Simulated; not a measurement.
## Run report: BiOsN3, single-point calculation

BiOsN3 (20 atoms in the cell), computed with DFT PBE, scalar-relativistic, plane waves, PAW, no spin polarisation.

The structure derives from a Materials Project entry. It belongs to a series of runs on one base structure; here: all 4 sites taken by Bi. Figures and captions count atoms from 1; the log counts them from 0 in places.

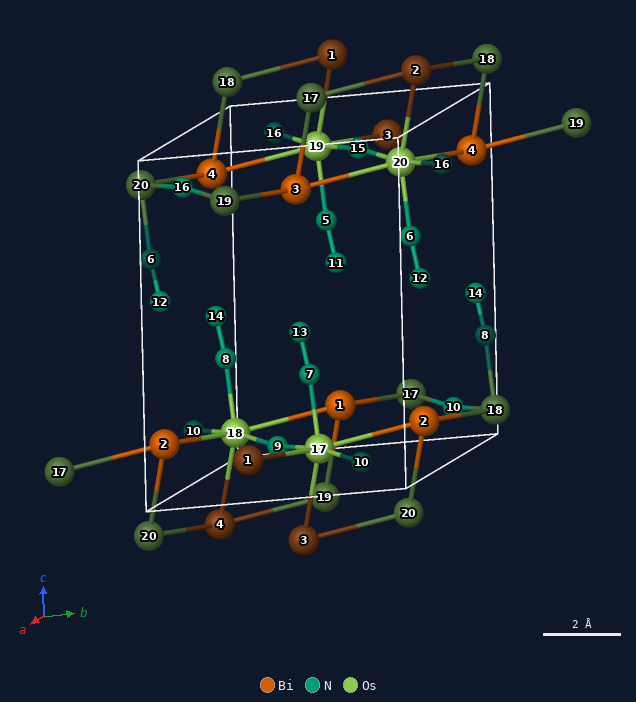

Fig. 1: The structure (ball-and-stick view of the cell of the calculation, seen slightly off an axis; neighbours outside the cell are drawn fainter; atoms are numbered from 1 in the order of the input). An atom can appear more than once, as a periodic image.

### Input
```yaml
crystal:
  lattice:
    - [3.7781387721, -5.630208564, 0.4330151304]
    - [3.7781387721, 5.630208564, 0.4330151304]
    - [-0.0240440474, 0.0, 9.5259860424]
  atoms:
    - { symbol: Bi, position: [0.229173001, 0.479173001, 0.1512414991] }
    - { symbol: Bi, position: [0.729173001, 0.979173001, 0.1512414991] }
    - { symbol: Bi, position: [0.770826999, 0.520826999, 0.8487585009] }
    - { symbol: Bi, position: [0.270826999, 0.020826999, 0.8487585009] }
    - { symbol: "N", position: [0.1715455555, 0.4215455555, 0.6732534965] }
    - { symbol: "N", position: [0.6715455555, 0.9215455555, 0.6732534965] }
    - { symbol: "N", position: [0.8284544445, 0.5784544445, 0.3267465035] }
    - { symbol: "N", position: [0.3284544445, 0.0784544445, 0.3267465035] }
    - { symbol: "N", position: [0.6278701571, 0.3778701571, 0.1033915613] }
    - { symbol: "N", position: [0.1278701571, 0.8778701571, 0.1033915613] }
    - { symbol: "N", position: [0.2234852813, 0.4734852813, 0.5576186531] }
    - { symbol: "N", position: [0.7234852813, 0.9734852813, 0.5576186531] }
    - { symbol: "N", position: [0.7765147187, 0.5265147187, 0.4423813469] }
    - { symbol: "N", position: [0.2765147187, 0.0265147187, 0.4423813469] }
    - { symbol: "N", position: [0.3721298429, 0.6221298429, 0.8966084387] }
    - { symbol: "N", position: [0.8721298429, 0.1221298429, 0.8966084387] }
    - { symbol: Os, position: [0.8761945143, 0.6261945143, 0.1192241652] }
    - { symbol: Os, position: [0.3761945143, 0.1261945143, 0.1192241652] }
    - { symbol: Os, position: [0.1238054857, 0.3738054857, 0.8807758348] }
    - { symbol: Os, position: [0.6238054857, 0.8738054857, 0.8807758348] }
basis:
  ecutwfc: 420
kpoints:
  mp_grid: { grid: [4, 4, 4] }
hamiltonian:
  xc: pbe
scf:
  occupations: { method: gaussian, width: 0.05 }
output:
  forces: true
  stress: true
  eigenvalues: true
  write_density: true
  write_potential: true
  elf: true
  volumetric_format: npy
```

Launch command:
```bash
dft run input.yaml --threads 8 --pin off --max-ram 14336MiB --backend cpu --events-out ev --progress --plain --runs-dir out
```

### The program's output
```
Engine: dft, aarch64-unknown-linux-gnu
Pseudopotentials: kind: paw
Pseudopotential: Bi, paw, valence charge 15, recommended cutoff 420 eV (normal), Bi.paw
Pseudopotential: N, paw, valence charge 5, recommended cutoff 420 eV (normal), N.paw
Pseudopotential: Os, paw, valence charge 16, recommended cutoff 420 eV (normal), Os.paw
Functional definition: PBE
  parameter kappa = 0.804
  parameter beta = 0.06672455060314922
  exchange = pbe_x(kappa = kappa, mu = beta*pi^2/3)
  correlation = pbe_c(beta = beta)
Crystal: 20 atoms, lattice volume = 405.385 Å³
Basis set: ecut = 420 eV, 7909 PW (Γ), exchange–correlation on 96×96×128 points (8 copies of the dense FFT grid, shifted against one another)
Bands: 112, of which v1, the nominal top of the filled ones, is band 92 counted from 1 (91 counted from 0)
Symmetry: 8 space group operations
Space group: P21/m (ITA 11), of the structure as read, at distance tolerance 7.4e-5 Å
k-points: 24 of 64
Non-local potential: Bi, projectors of the file, l = 0: 2, l = 1: 2, l = 2: 2, l = 3: 2
Non-local potential: N, projectors of the file, l = 0: 2, l = 1: 2, l = 2: 1
Non-local potential: Os, projectors of the file, l = 0: 3, l = 1: 2, l = 2: 2, l = 3: 1
PAW form: soft (Blöchl's): semilocal exchange-correlation on the pseudo side does not see the compensation charge
PAW one-centre angular grid: Bi, 590 points (default); XC on 64 Gauss nodes
PAW one-centre angular grid: N, 110 points (default); XC on 64 Gauss nodes
PAW one-centre angular grid: Os, 590 points (default); XC on 64 Gauss nodes
Initial density: superposition of atomic densities (neutral atoms: chi_scale 0, normalization atom), corrected by the library's trained network
Initial wavefunctions: pseudopotential atomic-orbital guess
Functional: x = pbe(κ = 0.804, μ = 0.2195149727645171), c = pbe(β = 0.06672455060314922)
SCF iter   1: F=—  HF=-99722.818871 eV  |F-HF|=—  |Δ(HF+E_count)|=         —  Δρ=9.91e-3  dr2=8.35e-1  ethr=1.77e-3  ⟨swp⟩=6.0  Hψ=10154  notcnv=0  defer=15
preconditioner: auto → LDOS  [metal: Δε(μ)=0.011 eV  Ē_g=13.595 eV  σ=0.050 eV  W_gap=0.12  n_scr=100 (ndim 8)  ℏωp=22.7 eV  f_vac=0.198  D(μ)=7.11/eV (n_scr^D=38)  β→1.0]
SCF iter   2: F=—  HF=-99722.750061 eV  |F-HF|=—  |Δ(HF+E_count)|=   6.88e-2  Δρ=7.18e-3  dr2=2.83e-1  ethr=4.54e-4  ⟨swp⟩=2.8  Hψ=5153  notcnv=0  defer=318
SCF iter   3: F=—  HF=-99722.697494 eV  |F-HF|=—  |Δ(HF+E_count)|=   5.26e-2  Δρ=2.22e-3  dr2=3.28e-2  ethr=1.54e-4  ⟨swp⟩=2.0  Hψ=4538  notcnv=0  defer=318
SCF iter   4: F=—  HF=-99722.692496 eV  |F-HF|=—  |Δ(HF+E_count)|=   5.00e-3  Δρ=4.55e-4  dr2=2.17e-3  ethr=1.78e-5  ⟨swp⟩=2.8  Hψ=4651  notcnv=0  defer=314
SCF iter   5: F=—  HF=-99722.692311 eV  |F-HF|=—  |Δ(HF+E_count)|=   1.85e-4  Δρ=2.00e-4  dr2=1.92e-4  ethr=1.18e-6  ⟨swp⟩=2.0  Hψ=3442  notcnv=0  defer=314
SCF iter   6: F=—  HF=-99722.692307 eV  |F-HF|=—  |Δ(HF+E_count)|=   4.01e-6  Δρ=1.01e-4  dr2=5.55e-5  ethr=1.04e-7  ⟨swp⟩=2.0  Hψ=3622  notcnv=0  defer=314
SCF iter   7: F=—  HF=-99722.692981 eV  |F-HF|=—  |Δ(HF+E_count)|=   6.74e-4  Δρ=3.09e-5  dr2=6.38e-6  ethr=3.01e-8  ⟨swp⟩=2.0  Hψ=3621  notcnv=0  defer=314
SCF iter   8: F=—  HF=-99722.692981 eV  |F-HF|=—  |Δ(HF+E_count)|=   7.82e-8  Δρ=1.11e-5  dr2=7.84e-7  ethr=3.47e-9  ⟨swp⟩=2.0  Hψ=3320  notcnv=0  defer=314
SCF iter   9: F=-99722.692981 eV  HF=-99722.692981 eV  |F-HF|=2.16e-8  |Δ(HF+E_count)|=   2.86e-8  Δρ=3.37e-6  dr2=3.75e-8  ethr=5.43e-11  ⟨swp⟩=14.1  Hψ=23134  notcnv=0
SCF 1 converged in 9 iterations: F = -99722.692981 eV  dr2 = 3.75e-8
  greatest PAW one-centre occupation: 1.000 electrons in one spin orbital (limit 2), on the Os atom at site 19 (counted from 0), in its partial waves of l = 0
SCF converged after 9 iterations
Free energy (F): -99722.692981 eV
Harris-Foulkes:  -99722.692981 eV  (|F-HF|=2.16e-8)
Internal energy: -99722.684111 eV  (E = F + TS)
E sigma→0 (E₀):  -99722.688546 eV
Entropy (-TS):   -0.008870 eV (-0.444 meV/atom)
Fermi energy:    7.750594 eV
--- Per-component energies (eV) ---
  E_band       = -2129.252454
  E_kinetic    = 4978.446202
  E_local      = -24434.555376  (includes V_loc(G=0)·N_el)
  E_nonlocal   = 2799.173483
  E_hartree    = 9665.776060
  E_xc         = -2364.657142
  E_vxc        = -2590.260400  (∫ρ·V_xc dr)
  E_paw        = -80227.944288  (= ΣΔE_a)
  E_vpaw       = -2213.602932  (= ΣTr[D̂ρ^β])
  E_aug_tail   = -0.000987  (compensation charges beyond the density's cutoff)
  E_ewald      = -10138.922064
  E_smearing   = -0.008870  (= −TS)
  E_closure    = -0.000000  (closes the sum)
  Σ components = -99722.692981   (vs F -99722.692981, Δ=0.00e0)
--- Forces (eV/Å), atoms counted from 1 ---
  atom   1  Bi    -0.00367174     0.00000000    -0.00747803
  atom   2  Bi    -0.00367174     0.00000000    -0.00747803
  atom   3  Bi     0.00367174     0.00000000     0.00747803
  atom   4  Bi     0.00367174     0.00000000     0.00747803
  atom   5  N     -0.01732741     0.00000000    -0.03311296
  atom   6  N     -0.01732741     0.00000000    -0.03311296
  atom   7  N      0.01732741     0.00000000     0.03311296
  atom   8  N      0.01732741     0.00000000     0.03311296
  atom   9  N      0.00208977     0.00000000     0.00852564
  atom  10  N      0.00208977     0.00000000     0.00852564
  atom  11  N      0.01458819     0.00000000     0.00075706
  atom  12  N      0.01458819     0.00000000     0.00075706
  atom  13  N     -0.01458819     0.00000000    -0.00075706
  atom  14  N     -0.01458819     0.00000000    -0.00075706
  atom  15  N     -0.00208977     0.00000000    -0.00852564
  atom  16  N     -0.00208977     0.00000000    -0.00852564
  atom  17  Os    -0.02886984    -0.00000000    -0.06894365
  atom  18  Os    -0.02886984    -0.00000000    -0.06894365
  atom  19  Os     0.02886984     0.00000000     0.06894365
  atom  20  Os     0.02886984     0.00000000     0.06894365
  max |Σ_I F_I| component: 8.50e-17 eV/Å
--- Stress (GPa, compression-positive) ---
        0.058508       0.000000      -0.013910
        0.000000      -0.051902       0.000000
       -0.013911       0.000000       0.038652
  P = ⅓ Tr σ = 0.0151 GPa (0.151 kbar)
--- Band table (eV; the first three rows and the last of 24) ---
  k-point 0: bands = ["-78.7620", "-78.7618", "-78.7618", "-78.7617", "-38.5597", "-38.5597", "-38.5429", "-38.5415", "-38.2748", "-38.2696", "-38.2696", "-38.2678", "-37.9627", "-37.9549", "-37.9549", "-37.9505", "-15.7098", "-15.6808", "-15.6720", "-15.6720", "-15.3033", "-15.2955", "-15.2955", "-15.2913", "-15.2683", "-15.2658", "-15.2658", "-15.2573", "-15.2191", "-15.2179", "-15.1886", "-15.1886", "-15.1179", "-15.1179", "-15.1141", "-15.1108", "-15.1057", "-15.0998", "-15.0949", "-15.0949", "-8.4023", "-7.9149", "-6.4439", "-6.4439", "-3.9245", "-3.7214", "-3.6746", "-3.6746", "-3.4048", "-3.0453", "-2.7429", "-2.7429", "-0.3100", "-0.3100", "0.0218", "0.0218", "0.1441", "0.3556", "0.3556", "0.4104", "0.5511", "0.6053", "0.7596", "1.0775", "1.0775", "1.1841", "2.2539", "2.2539", "2.6508", "2.6508", "2.6575", "3.2059", "3.7880", "4.0973", "4.0973", "4.1731", "4.3179", "4.4993", "5.2016", "5.2212", "5.2212", "5.4965", "5.8769", "5.8769", "5.9222", "5.9768", "5.9852", "6.0572", "6.2164", "6.6064", "7.5751", "8.2156", "8.2156", "8.2215", "8.3991", "9.1367", "9.1367", "9.5377", "9.7533", "9.8544", "9.8544", "10.0798", "10.1178", "10.1628", "10.1628", "10.3194", "10.4010", "10.4082", "10.4082", "10.4588", "10.4937", "10.4937"]
  k-point 1: bands = ["-78.7620", "-78.7618", "-78.7618", "-78.7617", "-38.5597", "-38.5597", "-38.5429", "-38.5415", "-38.2748", "-38.2696", "-38.2696", "-38.2678", "-37.9627", "-37.9549", "-37.9549", "-37.9505", "-15.7099", "-15.6805", "-15.6720", "-15.6720", "-15.3034", "-15.2955", "-15.2955", "-15.2913", "-15.2683", "-15.2658", "-15.2658", "-15.2573", "-15.2192", "-15.2180", "-15.1886", "-15.1886", "-15.1179", "-15.1179", "-15.1141", "-15.1108", "-15.1057", "-15.0998", "-15.0949", "-15.0949", "-8.4025", "-7.9148", "-6.4440", "-6.4440", "-3.9394", "-3.7055", "-3.6831", "-3.6831", "-3.4345", "-3.0011", "-2.7250", "-2.7250", "-0.3086", "-0.3086", "-0.0173", "-0.0173", "0.1417", "0.3930", "0.3930", "0.4131", "0.5424", "0.6072", "0.7204", "1.0541", "1.0541", "1.1804", "2.2511", "2.2511", "2.6568", "2.6568", "2.6575", "3.2143", "3.8033", "4.1035", "4.1035", "4.1651", "4.3185", "4.5069", "5.2344", "5.2473", "5.2473", "5.4963", "5.8842", "5.8842", "5.9155", "5.9357", "5.9977", "6.0789", "6.2435", "6.6039", "7.6065", "8.0890", "8.0890", "8.2398", "8.4009", "9.2649", "9.2649", "9.5178", "9.7167", "9.8777", "9.8777", "10.0203", "10.0366", "10.1222", "10.1222", "10.2757", "10.4191", "10.4191", "10.4375", "10.5386", "10.5386", "10.6096"]
  k-point 2: bands = ["-78.7620", "-78.7618", "-78.7618", "-78.7617", "-38.5597", "-38.5597", "-38.5429", "-38.5415", "-38.2748", "-38.2696", "-38.2696", "-38.2678", "-37.9627", "-37.9549", "-37.9549", "-37.9505", "-15.7100", "-15.6802", "-15.6719", "-15.6719", "-15.3034", "-15.2955", "-15.2955", "-15.2913", "-15.2683", "-15.2657", "-15.2657", "-15.2573", "-15.2192", "-15.2181", "-15.1887", "-15.1887", "-15.1179", "-15.1179", "-15.1141", "-15.1109", "-15.1057", "-15.0998", "-15.0949", "-15.0949", "-8.4027", "-7.9148", "-6.4440", "-6.4440", "-3.9520", "-3.6934", "-3.6912", "-3.6912", "-3.4569", "-2.9624", "-2.7072", "-2.7072", "-0.3069", "-0.3069", "-0.0514", "-0.0514", "0.1394", "0.4156", "0.4253", "0.4253", "0.5302", "0.6108", "0.6859", "1.0310", "1.0310", "1.1738", "2.2480", "2.2480", "2.6575", "2.6629", "2.6629", "3.2238", "3.8171", "4.1096", "4.1096", "4.1573", "4.3193", "4.5146", "5.2696", "5.2732", "5.2732", "5.4960", "5.8921", "5.8921", "5.9017", "5.9123", "6.0005", "6.0944", "6.2735", "6.6012", "7.6401", "7.9905", "7.9905", "8.2600", "8.4033", "9.3449", "9.3449", "9.4890", "9.6792", "9.9119", "9.9119", "9.9749", "9.9931", "10.0880", "10.0880", "10.2331", "10.4308", "10.4308", "10.4648", "10.5982", "10.5982", "10.7169"]
  k-point 23: bands = ["-78.7620", "-78.7618", "-78.7618", "-78.7616", "-38.5605", "-38.5589", "-38.5421", "-38.5421", "-38.2730", "-38.2714", "-38.2714", "-38.2660", "-37.9607", "-37.9569", "-37.9569", "-37.9487", "-15.6956", "-15.6956", "-15.6802", "-15.6623", "-15.3020", "-15.2965", "-15.2925", "-15.2925", "-15.2718", "-15.2632", "-15.2612", "-15.2612", "-15.2188", "-15.2188", "-15.1901", "-15.1870", "-15.1186", "-15.1118", "-15.1118", "-15.1097", "-15.1056", "-15.1056", "-15.0997", "-15.0926", "-8.1394", "-8.1394", "-6.7293", "-6.1815", "-3.9592", "-3.7637", "-3.7637", "-3.6211", "-3.3201", "-3.3201", "-2.8341", "-2.3661", "-0.2675", "-0.2565", "-0.0645", "0.0744", "0.2083", "0.2083", "0.2975", "0.4377", "0.5849", "0.5849", "1.0112", "1.0259", "1.0259", "1.1281", "1.5681", "2.4239", "2.5074", "2.6799", "3.2997", "3.2997", "3.6054", "3.6054", "4.2358", "4.2358", "4.3379", "4.6564", "5.1822", "5.1822", "5.1842", "5.7701", "5.7993", "5.7993", "6.0439", "6.0439", "6.2362", "6.2362", "6.7208", "6.7583", "7.6046", "7.6305", "7.6305", "7.8964", "8.1856", "9.2827", "9.3620", "9.3910", "9.7863", "9.7863", "10.0701", "10.2644", "10.2649", "10.3344", "10.3344", "10.3753", "10.3753", "10.3835", "10.4908", "10.5551", "10.7739", "10.7739"]
```

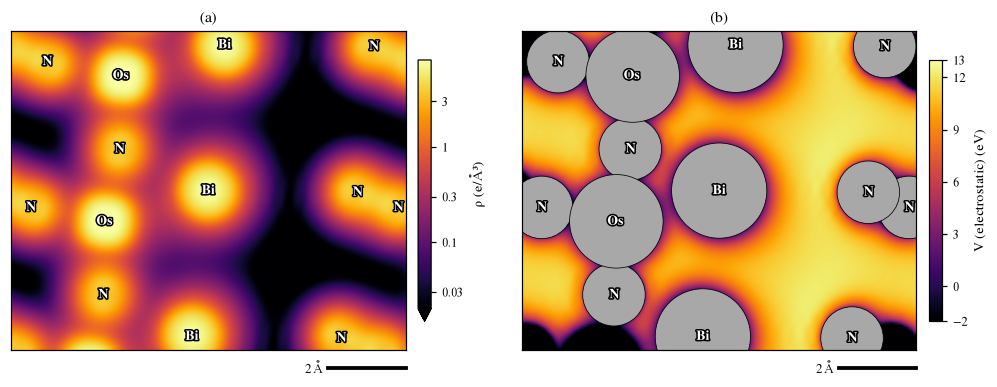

Fig. 2: (a) valence pseudo-density; (b) electrostatic potential energy of an electron on the (11̄0) plane of the calculation cell. Grey discs, where drawn, cover atomic cores. N–N (1.13 Å): the density is about 4.2 e/Å³ at the midpoint. Os–N (1.90 Å): ρ at the midpoint is about 1.2 e/Å³. Bi–Os (2.78 Å): the density is about 0.4 e/Å³ at the midpoint. Os–N (1.97 Å): ρ at the midpoint is about 0.95 e/Å³. Away from the nuclei the density in this plane falls to 0.004 e/Å³ at its lowest. Outside the cores the potential energy rises away from the atoms and is highest about 1.4 Å from the nearest atoms; outside the discs it spans about 13 eV, and its zero is arbitrary. The fields are those of the smooth PAW valence density.

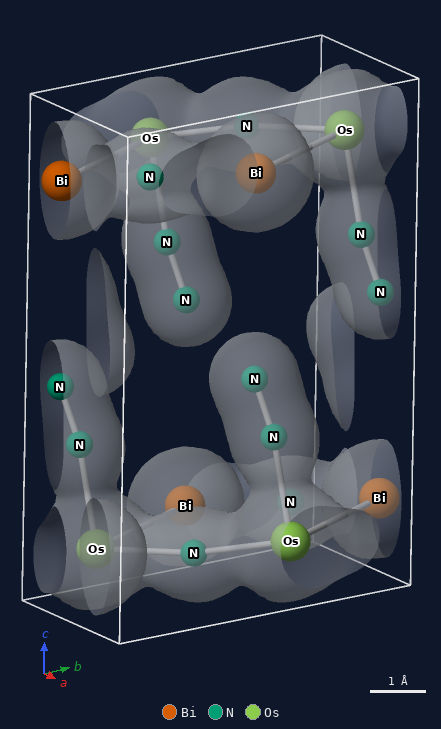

Fig. 3: Isosurface of the valence electron density at 0.5 e/Å³ (grey), seen slightly off an axis. Sticks mark near contacts. The outline is the calculation cell. At this value the density is joined into chains; it holds about 80 % of the electrons treated as valence (semicore included). It is pinched off along the Bi–Os (2.78 Å) contacts. On the grid the lowest density along these lines, outside the cores, is 4.2 e/Å³ (N–N, 1.13 Å), 1.1 e/Å³ (Os–N, 1.90 Å), 0.4 e/Å³ (Bi–Os, 2.78 Å) and 0.92 e/Å³ (Os–N, 1.97 Å).

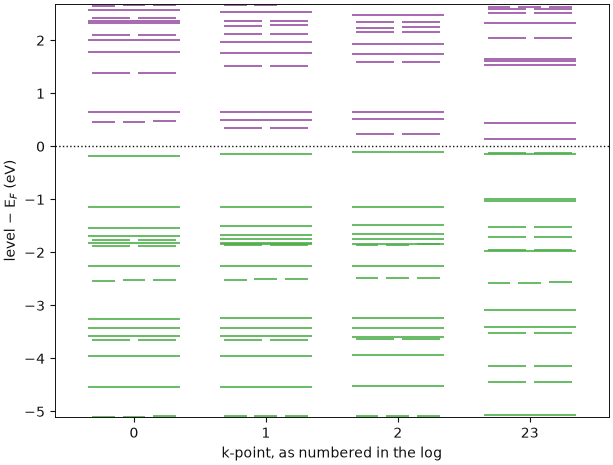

Fig. 4: Kohn–Sham levels near the Fermi level (dotted) at the few k-points that the log prints; levels within 0.02 eV of each other stand side by side. The system is metallic on the full mesh.

### Results in brief

```csv
quantity,value
outcome,converged
space group (tolerance 0.01 Å),P2₁/m (11)
electrons treated,184
free energy,−99722.6930 eV
Fermi energy,7.751 eV
gap on the k-point mesh,none (metallic)
pressure,0.02 GPa
largest force (length of the vector),0.075 eV/Å
hardware,"8 threads of Arm Neoverse N1, 24 GiB of memory available, shared host"
wall time,22 s (CPU time 2.8 min)
peak memory,2.3 GiB
```

### Remarks

Spin–orbit coupling is left out, which matters for Bi and Os.
